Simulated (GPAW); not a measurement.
# CdSe (Cadmoselite): what the settings do to the optical spectrum, part 2 of 2

How far do the settings move the optical read-outs of CdSe (Cadmoselite)? The cell comes from an older database entry, whose edges can differ from later determinations, mostly by under a per cent.

GPAW 26.7.0; DFT, LDA, plane-wave PAW (GPAW data sets), scalar-relativistic, RPA, optical limit.

So far, electronic dielectric constant ε∞, mean over x, y and z (by symmetry where fewer were run): step 4 (dielectric function, RPA) 10.6.

The database entry behind the starting cell differs from later determinations by our own check (inner coordinate of an old entry), so it need not match the best structure at ambient conditions.

### Step 8. Coarser mesh, 6×6×6

A change of the response mesh tests the sum over the zone.

This step: DFT, LDA, plane-wave PAW (GPAW data sets), scalar-relativistic, bands at fixed density (GPAW 26.7.0).

nscf.py reads:

```python
from ase.dft.bandgap import bandgap
from gpaw import GPAW, FermiDirac

calc = GPAW('gs.gpw').fixed_density(kpts={'size': (6, 6, 6), 'gamma': True}, nbands=77, convergence={'bands': 71},
                                    occupations=FermiDirac(0.001), txt='nscf.txt')
print('gap (eV)', bandgap(calc, output=None)[0])
print('direct gap (eV)', bandgap(calc, direct=True, output=None)[0])
print('top band over the Fermi level (eV)', min(calc.get_eigenvalues(kpt=k)[70] for k in range(len(calc.get_ibz_k_points()))) - calc.get_fermi_level())
calc.write('full.gpw', mode='all')
```

Started as:

```bash
OMP_NUM_THREADS=1 python nscf.py
```

Numbers of over 12 decimals in the logs are rounded to 6 here.

Log:

```text
Diagonalizing LCAO Hamiltonian
Converting LCAO to pw mode
convergence criteria:
- Maximum integral of absolute [eigenst]ate change: 4e-08 eV^2 / valence electron
maximum number of iterations: 150

SCF iterations
|iter     |      energy | eigst |  dens |
|iter:   1||             | +3.63 |       |
|iter:   2||             | +2.39 |       |
|iter:   3||             | +1.44 |       |
[...]
|iter:  20||             | -6.91 |       |
|iter:  21||             | -7.23 |       |
|iter:  22||             | -7.53c|       |
SCF steps: 22
  __  _  _
 | _ |_)|_||  |
 |__||  | ||/\| - 26.7.0

Versions:
  Python: 3.12.14
  ASE:    3.29.0
  Numpy:  2.5.5
  Scipy:  1.18.1
  Libxc:  7.0.0

Input parameters:
  mode=PW(ecut=500.0),
  convergence={'bands': 71},
  gpts=array([24, 24, 40]),
  kpts=MonkhorstPack(size=(6, 6, 6), gamma=True),
  maxiter=150,
  nbands=77,
  occupations=Occupations(name='fermi-dirac', width=0.001, fixmagmom=False),
  parallel={},
  xc=XC(name='LDA')

--- standard output ---
gap (eV) 0.422823
direct gap (eV) 0.422823
top band over the Fermi level (eV) 30.503114
```

The job ended after 4 min (1 thread of Arm Neoverse V2, shared host; peak memory 0.32 GiB).

Against step 3 (now k-mesh 6×6×6), the gap on the k-mesh stays at 0.42 eV.

### Step 9. Dielectric function on the coarser mesh, 6×6×6

This step: DFT, LDA, plane-wave PAW (GPAW data sets), scalar-relativistic, RPA, optical limit (GPAW 26.7.0).

df.py reads:

```python
from gpaw.response.df import DielectricFunction

df = DielectricFunction('full.gpw', frequencies={'type': 'nonlinear', 'domega0': 0.03, 'omega2': 8},
                        ecut=80,
                        eta=0.1,
                        nbands=71,
                        txt='df.txt')
for direction in ['x']:
    df.get_dielectric_function(xc='RPA', direction=direction, filename=f'df_{direction}.csv')
```

Started as:

```bash
OMP_NUM_THREADS=1 python df.py
```

Log:

```text
Using integrator: PointIntegrator
NonLinearFrequencyDescriptor(from 0.000 to 45.857 eV, 454 points)
Nonperiodic BCs:  [False False False]
Using integrator: PointIntegrator
NonLinearFrequencyDescriptor(from 0.000 to 45.857 eV, 454 points)
Nonperiodic BCs:  [False False False]

Calculating chi0 body with:
    Ground state adapter containing:
    Number of spins: 1
    Number of kpoints: 216
    Number of irreducible kpoints: 34
    Number of completely occupied states: 18
    Number of partially occupied states: 18

    Linear response parametrization:
    q_c: [0.0, 0.0, 0.0]
[...]
Calculating chi0 optical extensions with:
    Ground state adapter containing:
    Number of spins: 1
    Number of kpoints: 216
    Number of irreducible kpoints: 34
    Number of completely occupied states: 18
    Number of partially occupied states: 18

    Linear response parametrization:
    Number of frequency points: 454
    Planewave cutoff: 80.0
    Number of bands: 71
    Number of planewaves: 185
    Broadening (eta): 0.1
Integrating chi0 head and wings.

Symmetries of q_c:
    Direct symmetries (Uq -> q): 6
    Indirect symmetries (TUq -> q): 6
In total 12 allowed symmetries.

34 groups of equivalent kpoints. 84.259259% reduction.

Integral kind: spectral function wings
```

It took 34 s on 1 thread; peak memory 0.97 GiB.

Read-outs, printed or worked out from the files:

* electronic dielectric constant ε∞ along x: 20.99
* centre of weight of the strongest loss peak in the window: 15.01 eV

The sum runs over mesh points 0.28 Å⁻¹ apart with no interpolation, so peaks are partly noise of the mesh; over so small a direct gap single mesh points weigh heavily, so ε∞, n and their changes from run to run can be far off.

The Im ε has structure finer than the step of the table below, so its rows give means over 2 eV, whole bins alone (the curve runs from 0 to 25.0 eV). Peaks (eV: height): base run 0.4: 7.18, 1.1: 3.35, 1.6: 3.07, 3.1: 5.77, 4.2: 7.57, 4.7: 8.03, 6.1: 6.52; dielectric function on the coarser mesh, 6×6×6 0.4: 28.4, 1.2: 5.64, 2.6: 6.63, 4.0: 9.80, 4.9: 10.3, 6.1: 6.98.

The runs together. The Im ε by photon energy; means over each step:

```
photon energy (eV)  base run  dielectric function on the coarser mesh, 6×6×6
                 2      2.72                                            3.42
                 4      6.25                                            6.52
                 6      5.41                                            5.07
                 8      3.74                                            3.84
                10      1.60                                            1.60
                12     0.947                                           0.980
                14     0.674                                           0.665
                16     0.492                                           0.480
                18     0.457                                           0.466
                20     0.402                                           0.412
                22     0.344                                           0.332
```

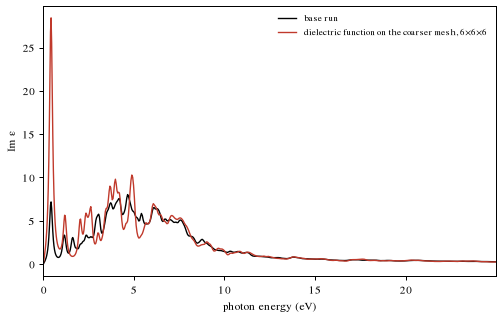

Im ε, plotted against photon energy.

ε∞ along x goes from 10.6 to 21.0 and the centre of weight of the strongest loss peak goes from 15.2 to 15.0 eV, in 34 % of the base run's time with the bands' step included (this step alone took 34 s, against 85 s). The two runs hold different numbers of directions, so their times don't compare closely.

### Step 10. Cost and result

Missteps, static runs and runs along another axis are left out of this table.

Times include the step that made the bands; memory is that of the last step alone.

Times are for 1 thread of Arm Neoverse V2, shared host. The runs compared:

```csv
no.,run,electronic dielectric constant ε∞ along x,time,memory (GiB)
1,"dielectric function, RPA",10.62,13 min,0.99
2,fewer bands,10.53,13 min,0.87
3,"long-range kernel, α = 0.1 with scissors of 1 eV",7.297,13 min,0.99
4,"dielectric function on the coarser mesh, 6×6×6",20.99,4.6 min,0.97
```

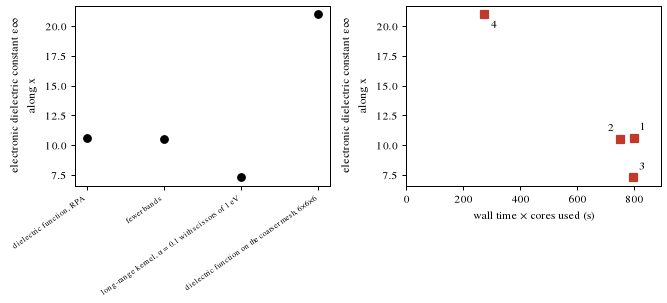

The series as plots; the last panel sets the first result against cost, with the runs numbered as in the table.

### Step 11. Summary of results

```
electronic dielectric constant ε∞, mean over x, y and z (by symmetry where fewer were run) (RPA) : 10.6
centre of weight of the strongest loss peak in the window, first axis                            : 15.2 eV
```

ε∞ moves most in “dielectric function on the coarser mesh, 6×6×6, E ∥ x” (+98 %), “long-range kernel, α = 0.1 with scissors of 1 eV, E ∥ x” (-31 %) and “local-field cutoff, 20 eV, E ∥ z” (+2 %). It changes by under 1 % in “fewer bands, E ∥ x”. On the mesh the gap is 0.42 eV and the least direct gap 0.42 eV. Across the runs of step 10 the electronic dielectric constant ε∞ along x runs from 7.30 (long-range kernel, α = 0.1 with scissors of 1 eV) to 21.0 (dielectric function on the coarser mesh, 6×6×6), while the wall time spans a factor of 2.9. In the base spectrum excitons and phonon-assisted transitions are missing; LDA gaps are as a rule too small, which pulls the onset down and ε∞ up. Long-range and bootstrap kernels model the attraction of electron and hole only roughly. In this version of GPAW the matrix elements of the optical limit are incomplete, which can lower ε − 1 by up to a tenth where first-row anions or d states rule, and shift it by more in d metals. In the base run the sum runs over mesh points 0.15 Å⁻¹ apart with no interpolation, so peaks are partly noise of the mesh; over so small a direct gap single mesh points weigh heavily, so ε∞, n and their changes from run to run can be far off.

[Machine, clock and banner lines and Python warnings are left out of the logs.]

[Logs are printed without paths, hosts, clocks, repeated set-up lines and the standing remarks that a program may print on its own settings, such as how far it seeks lower states.]

[Hosts, paths, dates, database ids (printed as entryN), source tags and the programs' standing remarks are cut or masked in the printed files.]
